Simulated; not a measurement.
# Zone-centre vibrations of PbF₂

Fluorocronite (PbF₂, space group Fm3̄m, No. 225); a = 6.099 Å. Zone-centre modes computed with RPBE by linear response, at the computed lattice constants. Each line is drawn with a width of 12 cm⁻¹, chosen for the plot; the lines are those of transverse modes, and the longitudinal ones of polar modes lie higher.

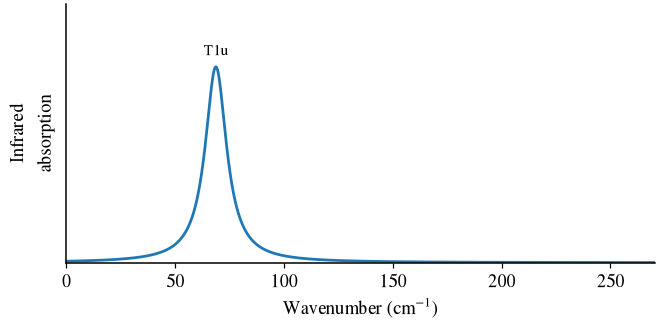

Of the 9 modes at the zone centre three are acoustic. The other 6 lie at two frequencies. Only the T1u mode at 68.8 cm⁻¹ shows in the infrared spectrum. So soft a polar mode, at 69 cm⁻¹, depends strongly on volume and functional: the crystal is close to becoming ferroelectric. The vibrations raise the dielectric constant from 3.20 (electrons alone) to 59.4. By the Lyddane–Sachs–Teller relation the longitudinal partner of the single infrared mode then lies at 297 cm⁻¹.

| frequency (cm⁻¹) | modes | symmetry | infrared (strongest = 100) |
| --- | --- | --- | --- |
| 68.8 | 3 | T1u | 100 |
| 223.8 | 3 | T2g | 0 |

Measured cost: 6.7 s on 4 threads of Arm Neoverse V1, shared host (DFPT phonons, RPBE, PbF2, 3 atoms, k-mesh 6×6×6, cutoff 420 eV).
